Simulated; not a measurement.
## Angle-resolved view of the (100) face of ScSi2 (12-atom slab)

Wanted: the bands by layer, the work function or ionisation potential, and valence spectra of the (100) face of ScSi2 (12-atom slab).

Calculated with an electronic-structure code; DFT, PBEsol, plane-wave PAW, default files, scalar-relativistic.

## (1) Set-up

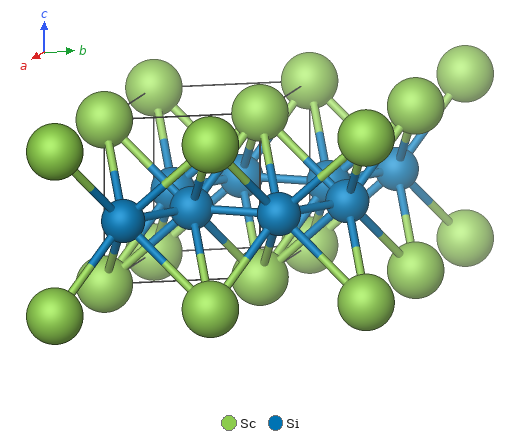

The starting structure, seen slightly off an axis (scandium green, silicon blue). 2×2×1 cells are drawn. Some periodic images of atoms are drawn too.

## (2) The crystal that the slab is cut from

The crystal itself, as given and without relaxation, is the reference for what the surface changes.

Input file input.yaml:

```yaml
crystal:
  lattice:
    - [3.66, 0.0, 0.0]
    - [-1.83, 3.1696529779, 0.0]
    - [0.0, 0.0, 3.87]
  atoms:
    - { symbol: Sc, position: [0.0, 0.0, 0.0] }
    - { symbol: Si, position: [0.6666666667, 0.3333333333, 0.5] }
    - { symbol: Si, position: [0.3333333333, 0.6666666667, 0.5] }
kpoints:
  mp_grid: { grid: [6, 6, 6] }
scf:
  occupations: { method: fermi_dirac, width: 0.05 }
  n_extra_bands: 4
hamiltonian:
  xc: pbesol
  pseudopotentials: { kind: paw }
output:
  forces: true
  stress: true
```

On the command line:

```sh
dft run input.yaml --threads 4 --pin off --max-ram 8192MiB --backend cpu --events-out ev --progress --plain --runs-dir out
```

Numbers of over 12 decimals in the logs are rounded to 6 here.

Log:

```text
scf.n_extra_bands = 4 over 10 filled bands (N_el = 19.0): the run solves 14 bands
Engine: dft, x86_64-unknown-linux-gnu
Pseudopotentials: kind: paw
Pseudopotential: Sc, paw, valence charge 11, recommended cutoff 420 eV (normal), Sc.paw
Pseudopotential: Si, paw, valence charge 4, recommended cutoff 420 eV (normal), Si.paw
Functional definition: PBEsol
  exchange = pbesol_x
  correlation = pbesol_c
Crystal: 3 atoms, lattice volume = 44.896 Å³
Basis set: ecut = 420 eV, 877 PW (Γ), exchange–correlation on 50×50×54 points (8 copies of the dense FFT grid, shifted against one another)
Bands: 14, of which v1, the nominal top of the filled ones, is band 10 counted from 1 (9 counted from 0)
Symmetry: 24 space group operations
Space group: P6/mmm (ITA 191), of the structure as read, at distance tolerance 3.6e-5 Å
k-points: 28 of 216
Non-local potential: Sc, projectors of the file, l = 0: 3, l = 1: 2, l = 2: 3, l = 3: 1
Non-local potential: Si, projectors of the file, l = 0: 2, l = 1: 2, l = 2: 2
PAW form: soft (Blöchl's): semilocal exchange-correlation on the pseudo side does not see the compensation charge
PAW frozen core: Sc, regenerated for the run's functional, and the local potential with it (the file was generated under x = pbe(κ = 0.804, μ = 0.219515), c = pbe(β = 0.066725))
PAW frozen core: Si, regenerated for the run's functional, and the local potential with it (the file was generated under x = pbe(κ = 0.804, μ = 0.219515), c = pbe(β = 0.066725))
PAW one-centre angular grid: Sc, 590 points (default); XC on 64 Gauss nodes
PAW one-centre angular grid: Si, 110 points (default); XC on 64 Gauss nodes
Initial density: superposition of atomic densities (neutral atoms: chi_scale 0, normalization atom), corrected by the library's trained network
Initial wavefunctions: pseudopotential atomic-orbital guess
Functional: x = pbesol(κ = 0.804, μ = 0.123457), c = pbesol(β = 0.046)
SCF iter   1: F=—  HF=-3354.983394 eV  |F-HF|=—  |Δ(HF+E_count)|=         —  Δρ=2.67e-3  dr2=5.67e-3  ethr=1.77e-3  ⟨swp⟩=5.3  Hψ=2285  notcnv=0
preconditioner: auto → none  [insulator: Δε(μ)=0.175 eV  Ē_g=7.612 eV  σ=0.050 eV  W_gap=0.59  n_scr=8 (ndim 8)  ℏωp=18.4 eV  f_vac=0.000  D(μ)=1.80/eV (n_scr^D=20)  ε∞_Penn≈6.8]
SCF iter   2: F=—  HF=-3354.981760 eV  |F-HF|=—  |Δ(HF+E_count)|=   1.63e-3  Δρ=9.53e-4  dr2=2.06e-4  ethr=2.99e-5  ⟨swp⟩=2.7  Hψ=815  notcnv=0
SCF iter   3: F=—  HF=-3354.981784 eV  |F-HF|=—  |Δ(HF+E_count)|=   2.31e-5  Δρ=3.91e-4  dr2=3.39e-5  ethr=1.08e-6  ⟨swp⟩=1.1  Hψ=424  notcnv=0
SCF iter   4: F=—  HF=-3354.981760 eV  |F-HF|=—  |Δ(HF+E_count)|=   2.34e-5  Δρ=3.79e-5  dr2=2.34e-7  ethr=1.78e-7  ⟨swp⟩=1.7  Hψ=435  notcnv=0
iter 5 did not close the SCF: its close was put off for the readings that it lacked (scf_convergence_deferred on its scf_iter line)
SCF iter   5: F=-3354.981760 eV  HF=-3354.981760 eV  |F-HF|=2.06e-10  |Δ(HF+E_count)|=   1.38e-7  Δρ=4.69e-6  dr2=3.50e-9  ethr=1.23e-9  ⟨swp⟩=2.3  Hψ=601  notcnv=0
SCF iter   6: F=-3354.981760 eV  HF=-3354.981760 eV  |F-HF|=8.50e-11  |Δ(HF+E_count)|=  9.70e-10  Δρ=6.78e-7  dr2=1.51e-10  ethr=1.84e-11  ⟨swp⟩=1.4  Hψ=1154  notcnv=0
SCF 1 converged in 6 iterations: F = -3354.981760 eV  dr2 = 1.51e-10
  greatest PAW one-centre occupation: 0.998 electrons in one spin orbital (limit 2), on the Sc atom at site 0 (counted from 0), in its partial waves of l = 0
SCF converged after 6 iterations
Free energy (F): -3354.981760 eV
Harris-Foulkes:  -3354.981760 eV  (|F-HF|=8.50e-11)
Internal energy: -3354.967329 eV  (E = F + TS)
E sigma→0 (E₀):  -3354.974545 eV
Entropy (-TS):   -0.014431 eV (-4.810 meV/atom)
Fermi energy:    12.664003 eV
--- Per-component energies (eV) ---
  E_band       = -91.031649
  E_kinetic    = 356.783691
  E_local      = -843.001117  (includes V_loc(G=0)·N_el)
  E_nonlocal   = 139.158494
  E_hartree    = 304.861675
  E_xc         = -219.776384
  E_vxc        = -231.375758  (∫ρ·V_xc dr)
  E_paw        = -1931.180816  (= ΣΔE_a)
  E_vpaw       = -122.320650  (= ΣTr[D̂ρ^β])
  E_aug_tail   = 0.000020  (compensation charges beyond the density's cutoff)
  E_ewald      = -1162.005037
  E_core_change = 0.192146  (= ΣΔE_core)
  E_smearing   = -0.014431  (= −TS)
  E_closure    = -0.000000  (closes the sum)
  Σ components = -3354.981760   (vs F -3354.981760, Δ=0.00e0)
--- Forces (eV/Å), atoms counted from 1 ---
  atom   1  Sc     0.00000000     0.00000000     0.00000000
  atom   2  Si    -0.00000000    -0.00000000     0.00000000
  atom   3  Si    -0.00000000    -0.00000000     0.00000000
  max |Σ_I F_I| component: 3.24e-17 eV/Å
--- Stress (GPa, compression-positive) ---
       33.722526       0.000000       0.000000
       -0.000000      33.722526       0.000000
        0.000000       0.000000      -2.582216
  P = ⅓ Tr σ = 21.6209 GPa (216.209 kbar)
```

Elapsed: 0.99 s, on 4 threads of AMD EPYC 9B45 (Zen 5), shared host; peak memory 0.39 GiB; 1.3 s of CPU time.

The column dr2 measures how far the density is from self-consistency, as an energy; F and HF (Harris–Foulkes) agree once it is small.

Numbers from this step:

```
free energy             : -3354.9818 eV
energy at zero smearing : -3354.9745 eV
smearing term TS        : 0.01443 eV
Fermi energy            : 12.66 eV
symmetry operations     : 24
pressure                : 21.62 GPa
```

At this lattice the functional leaves a pressure of 21.6 GPa, which widens the bands against the functional's own equilibrium.

The run ends at a pressure of 21.62 GPa.

## (3) Relaxation

System of this step: ScSi2. The cell holds 12 atoms: 8 Si and 4 Sc. Cell: a = 3.660 Å, b = 3.870 Å, c = 25.622 Å, α = 90.0°, β = 90.0°, γ = 90.0°. It derives from ScSi2. How the cell was made: stoichiometric; both faces alike. Regions: L1, 1 atom (1 Si); L2, 1 atom (1 Sc); L3, 1 atom (1 Si); mid, 4 atoms (2 Sc and 2 Si); rest, 5 atoms (4 Si and 1 Sc). Vacuum lies along c.

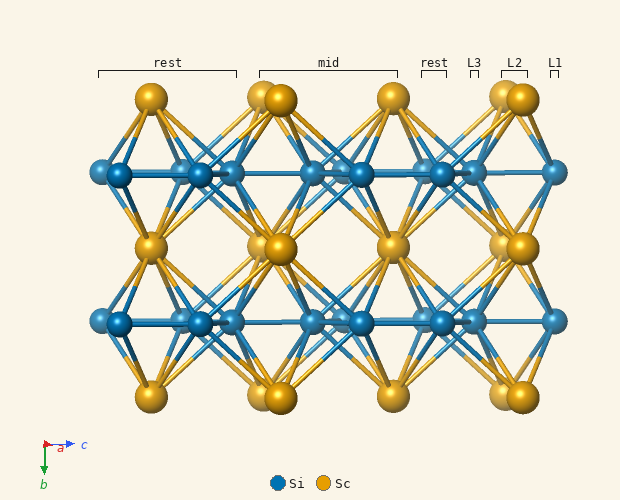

The cell of this step (silicon blue, scandium orange). 1×2×1 cells are drawn. Some periodic images of atoms are drawn too.

The cut or typed positions aren't at rest, and spectra shift with geometry, so the relaxation comes first. 4 atoms are held to stand for the bulk.

Input file input.yaml:

```yaml
crystal:
  lattice:
    - [3.66, 0.0, 0.0]
    - [0.0, 3.87, 0.0]
    - [0.0, 0.0, 25.6220609189]
  atoms:
    - { symbol: Si, position: [0.5, 0.5, 0.726797933] }
    - { symbol: Sc, position: [0.0, 0.0, 0.685561945] }
    - { symbol: Si, position: [0.5, 0.5, 0.644325957] }
    - { symbol: Si, position: [0.0, 0.5, 0.60308997] }
    - { symbol: Sc, position: [0.5, 0.0, 0.561853982] }
    - { symbol: Si, position: [0.0, 0.5, 0.520617994] }
    - { symbol: Si, position: [0.5, 0.5, 0.479382006] }
    - { symbol: Sc, position: [0.0, 0.0, 0.438146018] }
    - { symbol: Si, position: [0.5, 0.5, 0.39691003] }
    - { symbol: Si, position: [0.0, 0.5, 0.355674043] }
    - { symbol: Sc, position: [0.5, 0.0, 0.314438055] }
    - { symbol: Si, position: [0.0, 0.5, 0.273202067] }
kpoints:
  mp_grid: { grid: [8, 8, 1] }
scf:
  occupations: { method: fermi_dirac, width: 0.05 }
  n_extra_bands: 11
hamiltonian:
  xc: pbesol
  pseudopotentials: { kind: paw }
output:
  forces: true
  write_potential: true
  volumetric_format: []
relax:
  f_tol: 0.03
  max_steps: 45
  constraints: [{ sites: [4, 5, 6, 7] }]
```

Log:

```text
[...]
Crystal: 12 atoms, lattice volume = 362.916 Å³
Basis set: ecut = 420 eV, 7085 PW (Γ), exchange–correlation on 50×54×360 points (8 copies of the dense FFT grid, shifted against one another)
Bands: 49, of which v1, the nominal top of the filled ones, is band 38 counted from 1 (37 counted from 0)
Symmetry: 8 space group operations
[...]
k-points: 25 of 64
[...]
SCF iter   1: F=—  HF=-13418.818472 eV  |F-HF|=—  |Δ(HF+E_count)|=         —  Δρ=3.62e-3  dr2=5.87e-1  ethr=1.77e-3  ⟨swp⟩=9.7  Hψ=6854  notcnv=0  defer=3
[...]
SCF iter   6: F=-13418.785446 eV  HF=-13418.785446 eV  |F-HF|=1.80e-7  |Δ(HF+E_count)|=   1.39e-7  Δρ=8.26e-6  dr2=4.22e-7  ethr=5.49e-9  ⟨swp⟩=11.5  Hψ=11072  notcnv=0
SCF 1 converged in 6 iterations: F = -13418.785446 eV  dr2 = 4.22e-7
[...]
relax step   1: F+E_penalty+E_count = -13418.78544620 eV  Δ(F+E_penalty+E_count) = +0.000e0 eV  max|allowed force component| = 2.672e0 eV/Å  Δτ_max = 0.0000 Å  (6 SCF iters, dr2 threshold 2.25e-5 eV, accepted)
[...]
iter 1 solved again at ethr=3.56e-4 eV; its pass at ethr=3.10e-3 eV (dr2=2.70e-1 eV) is discarded
[...]
SCF iter   5: F=-13419.725981 eV  HF=-13419.725984 eV  |F-HF|=2.28e-6  |Δ(HF+E_count)|=   2.07e-5  Δρ=3.62e-5  dr2=5.46e-6  ethr=1.32e-7  ⟨swp⟩=13.0  Hψ=12512  notcnv=0
SCF 2 converged in 5 iterations: F = -13419.725981 eV  dr2 = 5.46e-6
  Residual-converged pass: ⟨swp⟩=1.1  Hψ=1327  notcnv=0  max |occ|·‖R‖ = 7.0e-9 eV (tolerance 1.0e-8 eV)  dr2=5.46e-6  dr2_onsite=3.82e-7  max |Δocc| = 1.5e-10
relax step   2: F+E_penalty+E_count = -13419.72598144 eV  Δ(F+E_penalty+E_count) = -9.405e-1 eV  max|allowed force component| = 1.273e0 eV/Å  Δτ_max = 0.1928 Å  (5 SCF iters, dr2 threshold 1.00e-4 eV, accepted)
[...]
SCF iter   5: F=-13420.303667 eV  HF=-13420.303692 eV  |F-HF|=2.48e-5  |Δ(HF+E_count)|=   7.42e-5  Δρ=4.71e-5  dr2=3.02e-5  ethr=1.32e-7  ⟨swp⟩=13.4  Hψ=12575  notcnv=0
SCF 3 converged in 5 iterations: F = -13420.303667 eV  dr2 = 3.02e-5
[...]
relax step   3: F+E_penalty+E_count = -13420.30366707 eV  Δ(F+E_penalty+E_count) = -5.777e-1 eV  max|allowed force component| = 5.236e-1 eV/Å  Δτ_max = 0.1999 Å  (5 SCF iters, dr2 threshold 1.00e-4 eV, accepted)
[...]
relax step   4: F+E_penalty+E_count = -13420.52035962 eV  Δ(F+E_penalty+E_count) = -2.167e-1 eV  max|allowed force component| = 1.445e-1 eV/Å  Δτ_max = 0.1868 Å  (5 SCF iters, dr2 threshold 4.64e-5 eV, accepted)
[...]
relax step   5: F+E_penalty+E_count = -13420.53188658 eV  Δ(F+E_penalty+E_count) = -1.153e-2 eV  max|allowed force component| = 6.014e-2 eV/Å  Δτ_max = 0.0551 Å  (5 SCF iters, dr2 threshold 1.59e-6 eV, accepted)
SCF iter   1: F=—  HF=-13420.532853 eV  |F-HF|=—  |Δ(HF+E_count)|=         —  Δρ=3.08e-4  dr2=1.69e-3  ethr=8.63e-6  ⟨swp⟩=3.0  Hψ=2453  notcnv=0  defer=32
[...]
SCF iter   6: F=-13420.532232 eV  HF=-13420.532232 eV  |F-HF|=2.78e-8  |Δ(HF+E_count)|=   3.39e-8  Δρ=1.47e-6  dr2=4.10e-8  ethr=1.32e-10  ⟨swp⟩=12.2  Hψ=9748  notcnv=0
SCF 6 converged in 6 iterations: F = -13420.532232 eV  dr2 = 4.10e-8
relax step   6: F+E_penalty+E_count = -13420.53223194 eV  Δ(F+E_penalty+E_count) = -3.454e-4 eV  max|allowed force component| = 7.203e-3 eV/Å  Δτ_max = 0.0078 Å  (6 SCF iters, accepted)
NSCF: frozen V_eff on 25 k-points
the search or the solves at the SCF's close seem to have found levels that the self-consistency loop had missed (the run counts 1). By its estimate they hold under 1e-12 electrons; where the run keeps them, the occupations were computed again with them
WARN: The output density's exchange-correlation potential varies sharply where the density is thin. Do not read a vacuum level from v_tot or v_xc, or from such a field of the output density. On a cell that repeats whose density bears no net charge and no dipole along the vacuum's axis use v_es (v_loc + v_h of the components); under efield.dipole_correction with no amplitude use v_es + v_field, which holds any externa [...]
SCF converged after 6 iterations
Free energy (F): -13420.532232 eV
[...]
Internal energy: -13420.472396 eV  (E = F + TS)
E sigma→0 (E₀):  -13420.502314 eV
Entropy (-TS):   -0.059836 eV (-4.986 meV/atom)
Fermi energy:    3.995220 eV
[...]
--- Forces (eV/Å), atoms counted from 1 ---
  atom   1  Si     0.00000000     0.00000000    -0.00361275
  atom   2  Sc     0.00000000     0.00000000    -0.00220083
  atom   3  Si     0.00000000     0.00000000     0.00333506
  atom   4  Si     0.00000000     0.00000000     0.00720311
  atom   5  Sc     0.00000000     0.00000000     0.37967419
  atom   6  Si     0.00000000     0.00000000     2.13308310
  atom   7  Si     0.00000000     0.00000000    -2.13308310
  atom   8  Sc     0.00000000     0.00000000    -0.37967419
  atom   9  Si     0.00000000     0.00000000    -0.00720311
  atom  10  Si     0.00000000     0.00000000    -0.00333506
  atom  11  Sc     0.00000000     0.00000000     0.00220083
  atom  12  Si     0.00000000     0.00000000     0.00361275
  max |Σ_I F_I| component: 8.93e-17 eV/Å
--- Band table (eV; the first three rows and the last of 25) ---
  k-point 0: bands = [... 34 lower, 2.8560, 4.0892, 4.1048, 4.5881, 4.7833, 4.7870, 4.8897, 5.0682, ... 7 higher]
  k-point 1: bands = [... 34 lower, 3.1776, 3.7045, 3.7991, 4.2862, 4.3661, 4.4000, 4.8453, 4.8625, ... 7 higher]
  k-point 2: bands = [... 34 lower, 3.2630, 3.3953, 3.7324, 3.9340, 4.0070, 4.5518, 4.6539, 4.7723, ... 7 higher]
  k-point 24: bands = [... 34 lower, 1.7236, 1.7236, 2.1908, 2.1908, 4.2058, 4.2058, 5.4155, 5.4155, ... 7 higher]
--- Relaxed structure (6 steps of the walk, 6 accepted, 0 SCFs on fresh bases) ---
  F+E_penalty+E_count = -13420.53223194 eV   max|allowed force component| = 7.203e-3 eV/Å
  atoms:
    - { symbol: Si, position: [0.500000, 0.500000, 0.751596] }
    - { symbol: Sc, position: [0, 0.0, 0.698235] }
    - { symbol: Si, position: [0.500000, 0.500000, 0.663150] }
    - { symbol: Si, position: [0, 0.500000, 0.609881] }
    - { symbol: Sc, position: [0.500000, 0.0, 0.561853982] }
    - { symbol: Si, position: [0.0, 0.500000, 0.520617994] }
    - { symbol: Si, position: [0.500000, 0.500000, 0.479382] }
    - { symbol: Sc, position: [0.0, 0.0, 0.438146018] }
    - { symbol: Si, position: [0.500000, 0.500000, 0.390119] }
    - { symbol: Si, position: [0, 0.500000, 0.336850] }
    - { symbol: Sc, position: [0.500000, 0.0, 0.301765] }
    - { symbol: Si, position: [0, 0.500000, 0.248404] }
```

The job ended after 14 s (4 threads; peak memory 1.1 GiB; 54 s of CPU time).

Step by step:

```
step  energy less that of the first step (eV)  largest force component (eV/Å)
   1                                   0.0000                          2.6719
   2                                  -0.9405                          1.2727
   3                                  -1.5182                          0.5236
   4                                  -1.7349                          0.1445
   5                                  -1.7464                          0.0601
   6                                  -1.7468                          0.0072
```

The run keeps the 8 symmetry operations that it works with, so distortions that break them were not tested.

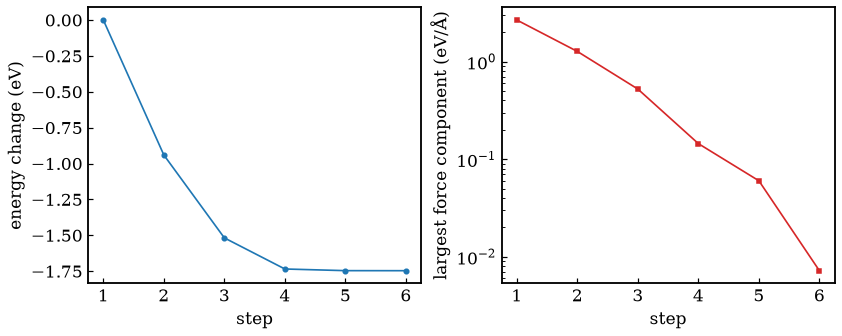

Energy and largest force along the relaxation.

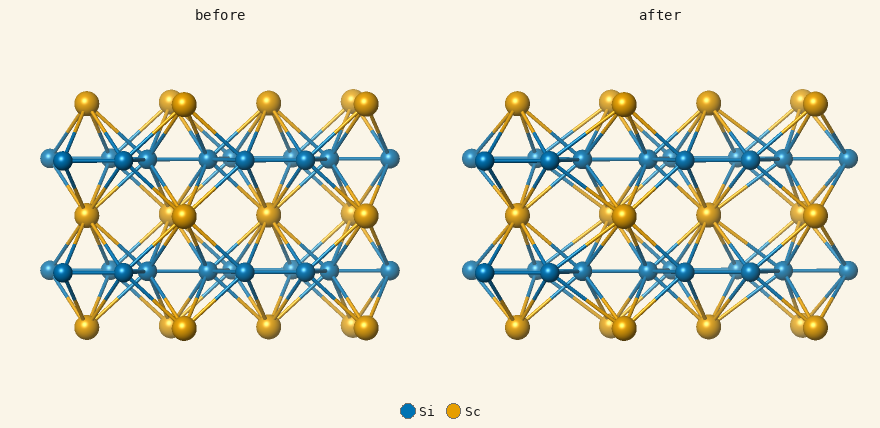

The structure before and after the relaxation, drawn at the same scale.

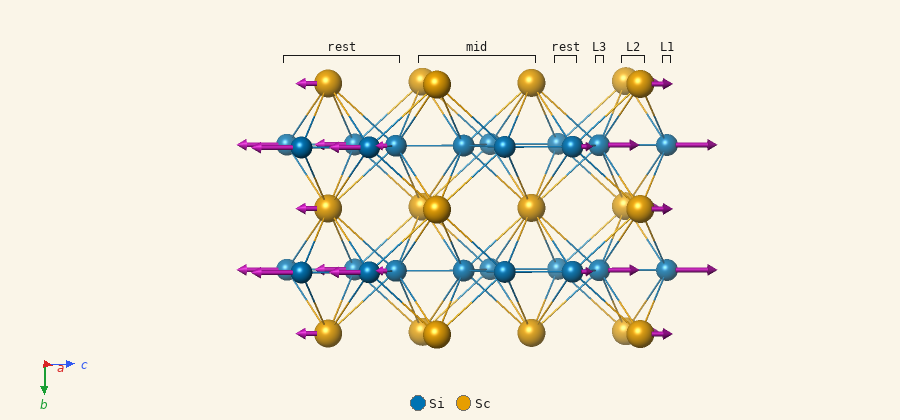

Displacements in the relaxation, exaggerated; the longest in the cell stands for 0.64 Å. 1×2×1 cells are drawn. Some periodic images of atoms are drawn too.

The atoms that moved most (Å):

```
atom     dx     dy      dz  length
Si12  0.000  0.000  -0.635   0.635
 Si1  0.000  0.000   0.635   0.635
 Si3  0.000  0.000   0.482   0.482
Si10  0.000  0.000  -0.482   0.482
Sc11  0.000  0.000  -0.325   0.325
 Sc2  0.000  0.000   0.325   0.325
 Si9  0.000  0.000  -0.174   0.174
 Si4  0.000  0.000   0.174   0.174
```

This step gave:

* free energy: -13420.5322 eV
* energy at zero smearing: -13420.5023 eV
* smearing term TS: 0.05984 eV
* Fermi energy: 3.995 eV
* symmetry operations: 8
* work function, upper face: 4.579 eV
* work function, lower face: 4.579 eV

Moves this large partly reflect the lattice, which isn't this functional's own: the parent crystal stands at 21.6 GPa.

(Part 1 of 4 ends here.)

[Logs are printed without paths, hosts, clocks, repeated set-up lines and the standing remarks that a program may print on its own settings, such as how far it seeks lower states.]

[Hosts, paths, dates, database ids (printed as entryN), source tags and the programs' standing remarks are cut or masked in the printed files.]

[Maps of the electrostatic potential energy from the program leave out the sawtooth potential of an applied field or a dipole correction, so their vacuum need not be flat; work functions include it.]
